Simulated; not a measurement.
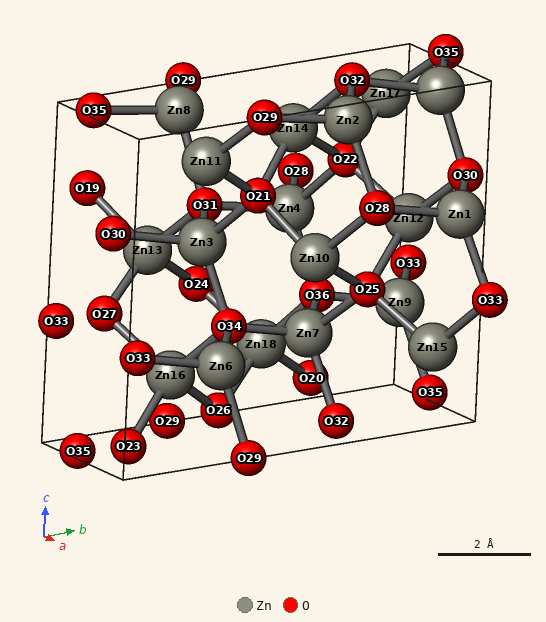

The starting structure (ball-and-stick view of the cell of the calculation, set on other vectors, seen slightly off an axis; atoms are numbered from 1 in the order of the input). Near neighbours in the crystal (not all of them lie inside the picture): Zn has 4 O at 1.88 to 2.14 Å; O has 4 Zn at 1.88 to 2.14 Å.

**ZnO: geometry relaxation (part 1 of 3)**

The run: geometry relaxation of ZnO (P1, 36 atoms in the cell). Method and program: DFT PBE, scalar-relativistic, plane waves, PAW, no spin polarisation.

The structure derives from a Materials Project entry. It belongs to a series of runs on one base structure; here: the perfect supercell shaken and relaxed. Figures and captions count atoms from 1; the log counts them from 0 in places.

Input:
```yaml
crystal:
  lattice:
    - [-1.0e-10, -5.680065669, -5.2931776513]
    - [-4.9190811645, 2.8400328345, -5.2931776513]
    - [4.9190811645, 2.8400328344, -5.2931776513]
  atoms:
    - { symbol: Zn, position: [0.3870233878, 0.0576246043, 0.0576365626] }
    - { symbol: Zn, position: [0.0529241701, 0.3906398532, 0.0588166193] }
    - { symbol: Zn, position: [0.3925005524, 0.714582411, 0.3855526973] }
    - { symbol: Zn, position: [0.3875048976, 0.3858519848, 0.7313224909] }
    - { symbol: Zn, position: [0.0605873062, 0.0520270262, 0.3890626414] }
    - { symbol: Zn, position: [0.7179372658, 0.7223311451, 0.0569014434] }
    - { symbol: Zn, position: [0.7151449821, 0.3957826751, 0.3989972079] }
    - { symbol: Zn, position: [0.0428631068, 0.7148922384, 0.7338313035] }
    - { symbol: Zn, position: [0.7183532213, 0.0602600034, 0.7216382139] }
    - { symbol: Zn, position: [0.4519287569, 0.455583864, 0.1055518074] }
    - { symbol: Zn, position: [0.113861757, 0.7789317019, 0.1089832334] }
    - { symbol: Zn, position: [0.4312524076, 0.1107604851, 0.4481351229] }
    - { symbol: Zn, position: [0.4478006542, 0.777416393, 0.770943211] }
    - { symbol: Zn, position: [0.1076322813, 0.4551044356, 0.4417256002] }
    - { symbol: Zn, position: [0.7758147356, 0.1041163817, 0.1164347885] }
    - { symbol: Zn, position: [0.7790805778, 0.7725953304, 0.4442779108] }
    - { symbol: Zn, position: [0.1026894238, 0.1130162479, 0.7834990804] }
    - { symbol: Zn, position: [0.7821960677, 0.4368270908, 0.7817921189] }
    - { symbol: O, position: [0.258267191, 0.9206961812, 0.9276500249] }
    - { symbol: O, position: [0.929609442, 0.2553366781, 0.9305830847] }
    - { symbol: O, position: [0.2634936843, 0.5905022854, 0.2585679661] }
    - { symbol: O, position: [0.2512541374, 0.2627831481, 0.6044073033] }
    - { symbol: O, position: [0.9418934938, 0.9276707992, 0.2580069473] }
    - { symbol: O, position: [0.5955246973, 0.5944962282, 0.9326183649] }
    - { symbol: O, position: [0.5947564652, 0.264319732, 0.2606260989] }
    - { symbol: O, position: [0.9290452072, 0.5964395552, 0.5902012554] }
    - { symbol: O, position: [0.5895150223, 0.9309569343, 0.6078172705] }
    - { symbol: O, position: [0.3168223686, 0.3140083764, 0.9809033779] }
    - { symbol: O, position: [0.9952837985, 0.6458010125, 0.9913025969] }
    - { symbol: O, position: [0.3138981637, 0.9851922898, 0.3191465141] }
    - { symbol: O, position: [0.3241500454, 0.6490059936, 0.6492272152] }
    - { symbol: O, position: [0.9769668399, 0.3226169971, 0.3170408057] }
    - { symbol: O, position: [0.6447945774, 0.9776647171, 0.9876488095] }
    - { symbol: O, position: [0.6453912697, 0.6415197157, 0.3203619812] }
    - { symbol: O, position: [0.988754646, 0.9799024121, 0.6485974185] }
    - { symbol: O, position: [0.6456816824, 0.3126712594, 0.6608474686] }
basis:
  ecutwfc: 420
  xc_grid: 2
kpoints:
  mp_grid: { grid: [2, 2, 2], shift: [0.5, 0.5, 0.5] }
hamiltonian:
  xc: pbe
scf:
  occupations: { method: gaussian, width: 0.02 }
output:
  forces: true
  stress: false
  eigenvalues: true
relax:
  adjacent_minimum: "off"
  f_tol: 0.03
  max_steps: 25
```

Machine: 8 threads of Arm Neoverse N1, 24 GiB of memory available, shared host.

Launched with:
```bash
dft run input.yaml --threads 8 --pin off --max-ram 16384MiB --backend cpu --events-out ev --progress --plain --runs-dir out
```

What the program printed:
```
Engine: dft, aarch64-unknown-linux-gnu
Pseudopotentials: kind: paw
Pseudopotential: Zn, paw, valence charge 12, recommended cutoff 420 eV (normal), Zn.paw
Pseudopotential: O, paw, valence charge 6, recommended cutoff 420 eV (normal), O.paw
Functional definition: PBE
  parameter kappa = 0.804
  parameter beta = 0.06672455060314922
  exchange = pbe_x(kappa = kappa, mu = beta*pi^2/3)
  correlation = pbe_c(beta = beta)
Crystal: 36 atoms, lattice volume = 443.685 Å³
Basis set: ecut = 420 eV, 8645 PW (Γ), exchange–correlation on 108×108×108 points (8 copies of the dense FFT grid, shifted against one another)
Bands: 198, of which v1, the nominal top of the filled ones, is band 162 counted from 1 (161 counted from 0)
Symmetry: 1 space group operations
Space group: P1 (ITA 1), of the structure as read, at distance tolerance 7.6e-5 Å
k-points: 4 of 8 (time reversal used)
Non-local potential: Zn, projectors of the file, l = 0: 2, l = 1: 2, l = 2: 3, l = 3: 1
Non-local potential: O, projectors of the file, l = 0: 2, l = 1: 2, l = 2: 1
PAW form: soft (Blöchl's): semilocal exchange-correlation on the pseudo side does not see the compensation charge
PAW one-centre angular grid: Zn, 590 points (default); XC on 64 Gauss nodes
PAW one-centre angular grid: O, 110 points (default); XC on 64 Gauss nodes
Initial density: superposition of atomic densities (neutral atoms: chi_scale 0, normalization atom), corrected by the library's trained network
Initial wavefunctions: pseudopotential atomic-orbital guess
Functional: x = pbe(κ = 0.804, μ = 0.2195149727645171), c = pbe(β = 0.06672455060314922)
SCF iter   1: F=—  HF=-69962.340913 eV  |F-HF|=—  |Δ(HF+E_count)|=         —  Δρ=8.58e-4  dr2=2.37e-3  ethr=1.77e-3  ⟨swp⟩=5.8  Hψ=2768  notcnv=0  defer=11
preconditioner: auto → Resta (q_TF=auto, 2.589 Å⁻¹)  ε∞=7.5  [insulator: Δε(μ)=1.918 eV  Ē_g=12.413 eV  σ=0.020 eV  W_gap=1.00  n_scr=130 (ndim 8)  ℏωp=31.7 eV  f_vac=0.041  D(μ)=0.00/eV (n_scr^D=0)  ε∞_Penn≈7.5]
SCF iter   2: F=—  HF=-69962.355877 eV  |F-HF|=—  |Δ(HF+E_count)|=   1.50e-2  Δρ=4.96e-4  dr2=6.51e-4  ethr=7.32e-7  ⟨swp⟩=3.0  Hψ=2002  notcnv=0  defer=121
SCF iter   3: F=—  HF=-69962.356400 eV  |F-HF|=—  |Δ(HF+E_count)|=   5.23e-4  Δρ=2.93e-4  dr2=3.44e-4  ethr=2.01e-7  ⟨swp⟩=2.0  Hψ=1247  notcnv=0  defer=121
SCF iter   4: F=—  HF=-69962.356704 eV  |F-HF|=—  |Δ(HF+E_count)|=   3.04e-4  Δρ=1.40e-4  dr2=1.17e-4  ethr=1.06e-7  ⟨swp⟩=2.0  Hψ=1189  notcnv=0  defer=121
iter 5 did not close the SCF: its close was put off for the readings that it lacked (scf_convergence_deferred on its scf_iter line)
SCF iter   5: F=-69962.356763 eV  HF=-69962.356771 eV  |F-HF|=7.32e-6  |Δ(HF+E_count)|=   6.65e-5  Δρ=4.21e-5  dr2=1.19e-5  ethr=3.60e-8  ⟨swp⟩=2.0  Hψ=1247  notcnv=0  defer=121
SCF iter   6: F=-69962.356770 eV  HF=-69962.356772 eV  |F-HF|=1.63e-6  |Δ(HF+E_count)|=   8.76e-7  Δρ=2.39e-5  dr2=4.65e-6  ethr=3.67e-9  ⟨swp⟩=8.5  Hψ=4292  notcnv=0
SCF 1 converged in 6 iterations: F = -69962.356770 eV  dr2 = 4.65e-6
  greatest PAW one-centre occupation: 0.988 electrons in one spin orbital (limit 2), on the Zn atom at site 15 (counted from 0), in its partial waves of l = 2
relax step   1: F+E_penalty+E_count = -69962.35676996 eV  Δ(F+E_penalty+E_count) = +0.000e0 eV  max|allowed force component| = 1.147e0 eV/Å  Δτ_max = 0.0000 Å  (6 SCF iters, dr2 threshold 2.25e-5 eV, accepted)
Initial density: handed on by an earlier stage of this run
Initial wavefunctions: those handed on with the density
iter 1 solved again at ethr=1.90e-5 eV; its pass at ethr=3.10e-3 eV (dr2=6.15e-2 eV) is discarded
SCF iter   1: F=—  HF=-69962.901373 eV  |F-HF|=—  |Δ(HF+E_count)|=         —  Δρ=5.79e-3  dr2=6.30e-2  ethr=1.90e-5  ⟨swp⟩=2.0  Hψ=2451  notcnv=0  defer=121
preconditioner: auto → Resta (q_TF=auto, 2.589 Å⁻¹)  ε∞=7.5  [insulator: Δε(μ)=1.958 eV  Ē_g=12.426 eV  σ=0.020 eV  W_gap=1.00  n_scr=130 (ndim 8)  ℏωp=31.7 eV  f_vac=0.041  D(μ)=0.00/eV (n_scr^D=0)  ε∞_Penn≈7.5]
SCF iter   2: F=—  HF=-69962.880937 eV  |F-HF|=—  |Δ(HF+E_count)|=   2.04e-2  Δρ=2.85e-3  dr2=1.56e-2  ethr=1.90e-5  ⟨swp⟩=3.0  Hψ=1270  notcnv=0  defer=121
SCF iter   3: F=—  HF=-69962.876695 eV  |F-HF|=—  |Δ(HF+E_count)|=   4.24e-3  Δρ=7.45e-4  dr2=2.05e-3  ethr=4.80e-6  ⟨swp⟩=2.0  Hψ=1270  notcnv=0  defer=121
SCF iter   4: F=—  HF=-69962.876227 eV  |F-HF|=—  |Δ(HF+E_count)|=   4.67e-4  Δρ=2.40e-4  dr2=3.96e-4  ethr=6.34e-7  ⟨swp⟩=2.0  Hψ=1257  notcnv=0  defer=121
SCF iter   5: F=—  HF=-69962.876255 eV  |F-HF|=—  |Δ(HF+E_count)|=   2.80e-5  Δρ=1.46e-4  dr2=1.04e-4  ethr=1.22e-7  ⟨swp⟩=2.0  Hψ=1247  notcnv=0  defer=121
SCF iter   6: F=-69962.876225 eV  HF=-69962.876233 eV  |F-HF|=7.54e-6  |Δ(HF+E_count)|=   2.26e-5  Δρ=5.47e-5  dr2=1.75e-5  ethr=2.54e-8  ⟨swp⟩=8.5  Hψ=3845  notcnv=0
SCF 2 converged in 6 iterations: F = -69962.876225 eV  dr2 = 1.75e-5
  greatest PAW one-centre occupation: 0.987 electrons in one spin orbital (limit 2), on the Zn atom at site 9 (counted from 0), in its partial waves of l = 2
relax step   2: F+E_penalty+E_count = -69962.87622508 eV  Δ(F+E_penalty+E_count) = -5.195e-1 eV  max|allowed force component| = 7.072e-1 eV/Å  Δτ_max = 0.0501 Å  (6 SCF iters, dr2 threshold 8.22e-5 eV, accepted)
SCF iter   1: F=—  HF=-69963.360822 eV  |F-HF|=—  |Δ(HF+E_count)|=         —  Δρ=1.07e-2  dr2=2.33e-1  ethr=4.63e-4  ⟨swp⟩=4.0  Hψ=1931  notcnv=0  defer=121
preconditioner: auto → Resta (q_TF=auto, 2.589 Å⁻¹)  ε∞=7.5  [insulator: Δε(μ)=1.986 eV  Ē_g=12.429 eV  σ=0.020 eV  W_gap=1.00  n_scr=130 (ndim 8)  ℏωp=31.7 eV  f_vac=0.041  D(μ)=0.00/eV (n_scr^D=0)  ε∞_Penn≈7.5]
SCF iter   2: F=—  HF=-69963.271450 eV  |F-HF|=—  |Δ(HF+E_count)|=   8.94e-2  Δρ=5.11e-3  dr2=5.43e-2  ethr=7.19e-5  ⟨swp⟩=3.0  Hψ=1493  notcnv=0  defer=121
SCF iter   3: F=—  HF=-69963.253298 eV  |F-HF|=—  |Δ(HF+E_count)|=   1.82e-2  Δρ=1.13e-3  dr2=4.24e-3  ethr=1.68e-5  ⟨swp⟩=2.0  Hψ=1270  notcnv=0  defer=121
SCF iter   4: F=—  HF=-69963.252608 eV  |F-HF|=—  |Δ(HF+E_count)|=   6.91e-4  Δρ=3.92e-4  dr2=8.10e-4  ethr=1.31e-6  ⟨swp⟩=2.0  Hψ=1247  notcnv=0  defer=121
SCF iter   5: F=—  HF=-69963.252789 eV  |F-HF|=—  |Δ(HF+E_count)|=   1.82e-4  Δρ=1.95e-4  dr2=2.22e-4  ethr=2.50e-7  ⟨swp⟩=2.0  Hψ=1247  notcnv=0  defer=121
SCF iter   6: F=—  HF=-69963.252769 eV  |F-HF|=—  |Δ(HF+E_count)|=   2.08e-5  Δρ=9.44e-5  dr2=5.29e-5  ethr=6.84e-8  ⟨swp⟩=2.0  Hψ=1307  notcnv=0  defer=121
SCF iter   7: F=-69963.252762 eV  HF=-69963.252763 eV  |F-HF|=1.38e-6  |Δ(HF+E_count)|=   5.12e-6  Δρ=2.53e-5  dr2=5.34e-6  ethr=9.65e-9  ⟨swp⟩=11.2  Hψ=4069  notcnv=0
SCF 3 converged in 7 iterations: F = -69963.252762 eV  dr2 = 5.34e-6
  greatest PAW one-centre occupation: 0.987 electrons in one spin orbital (limit 2), on the Zn atom at site 15 (counted from 0), in its partial waves of l = 2
relax step   3: F+E_penalty+E_count = -69963.25276210 eV  Δ(F+E_penalty+E_count) = -3.765e-1 eV  max|allowed force component| = 1.276e-2 eV/Å  Δτ_max = 0.0907 Å  (7 SCF iters, dr2 threshold 3.13e-5 eV, accepted)
iter 1 solved again at ethr=1.68e-9 eV; its pass at ethr=3.10e-3 eV (dr2=5.43e-6 eV) is discarded
SCF iter   1: F=—  HF=-69963.252920 eV  |F-HF|=—  |Δ(HF+E_count)|=         —  Δρ=2.59e-5  dr2=5.42e-6  ethr=1.68e-9  ⟨swp⟩=1.0  Hψ=1856  notcnv=0
preconditioner: auto → Resta (q_TF=auto, 2.589 Å⁻¹)  ε∞=7.5  [insulator: Δε(μ)=1.981 eV  Ē_g=12.414 eV  σ=0.020 eV  W_gap=1.00  n_scr=130 (ndim 8)  ℏωp=31.7 eV  f_vac=0.041  D(μ)=0.00/eV (n_scr^D=0)  ε∞_Penn≈7.5]
SCF iter   2: F=—  HF=-69963.252764 eV  |F-HF|=—  |Δ(HF+E_count)|=   1.57e-4  Δρ=1.62e-5  dr2=2.66e-6  ethr=1.67e-9  ⟨swp⟩=2.0  Hψ=1319  notcnv=0
SCF iter   3: F=—  HF=-69963.252764 eV  |F-HF|=—  |Δ(HF+E_count)|=   4.60e-7  Δρ=1.36e-5  dr2=1.04e-6  ethr=8.21e-10  ⟨swp⟩=2.0  Hψ=1246  notcnv=0
SCF iter   4: F=-69963.252764 eV  HF=-69963.252764 eV  |F-HF|=4.84e-8  |Δ(HF+E_count)|=   6.26e-8  Δρ=4.14e-6  dr2=6.47e-8  ethr=3.09e-11  ⟨swp⟩=4.2  Hψ=3887  notcnv=0
SCF 4 converged in 4 iterations: F = -69963.252764 eV  dr2 = 6.47e-8
  greatest PAW one-centre occupation: 0.987 electrons in one spin orbital (limit 2), on the Zn atom at site 12 (counted from 0), in its partial waves of l = 2
relax step   4: F+E_penalty+E_count = -69963.25276398 eV  Δ(F+E_penalty+E_count) = -1.881e-6 eV  max|allowed force component| = 1.250e-2 eV/Å  Δτ_max = 0.0000 Å  (4 SCF iters, accepted)
```

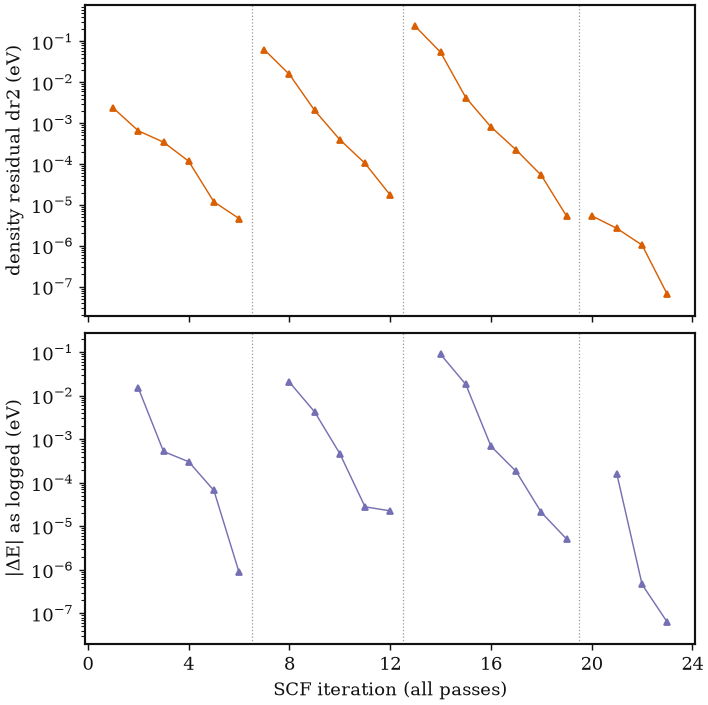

Convergence of the self-consistent field: density residual dr2 and size of the energy change against the SCF iteration. The dotted lines part the SCF passes of the relaxation: geometry steps, rejected trials and re-solves on a re-selected basis. The passes take 6, 6, 7 and 4 iterations.

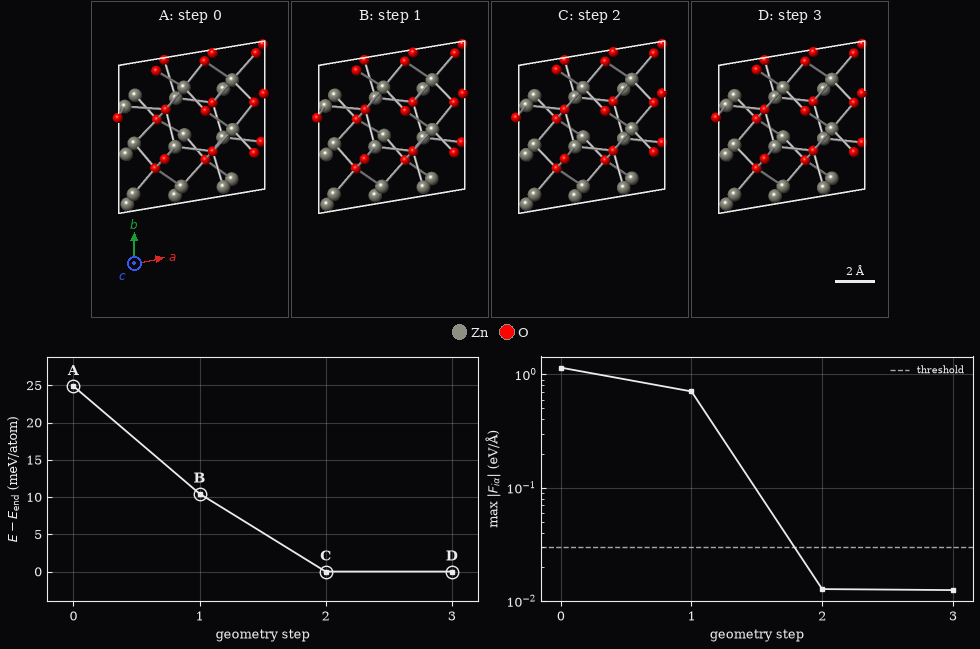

Frames of the relaxation (ball-and-stick view of the cell of the calculation, along the c axis) above the curves, on which the letters mark them (the first geometry is step 0 here and step 1 in the log).

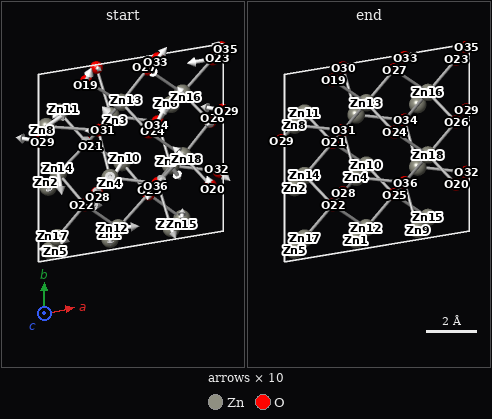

Before (left) and after (right) the relaxation, at one scale (ball-and-stick view of the cell of the calculation, along the c axis). The white arrows give the displacements, magnified 10 times. The largest move is that of Zn10, 0.13 Å. By element the largest moves are Zn 0.13 Å, O 0.11 Å. The cell doesn't change. Among the contacts that change: Zn8–O31 2.142 → 1.998 Å, Zn10–O24 1.877 → 1.997 Å, Zn10–O28 2.126 → 2.007 Å, Zn16–O27 2.111 → 1.999 Å. Among the angles that change: O26–Zn8–O29 117.0° → 108.7°, Zn10–O21–Zn14 117.4° → 110.4°, Zn6–O29–Zn8 103.8° → 110.2°. The space group (tolerance 0.01 Å) goes from P1 (No. 1) to P6_3mc (No. 186). Over 3 geometry steps the energy falls by 24.9 meV per atom. The largest force component goes from 1.1 to 0.012 eV/Å. (Atoms are counted from 1 in the order of the input.)

The PBE relaxation behind this (36 atoms in its input) took 66 s of wall time on 8 threads of Arm Neoverse N1. The machine was shared with other jobs. The program was a development build.
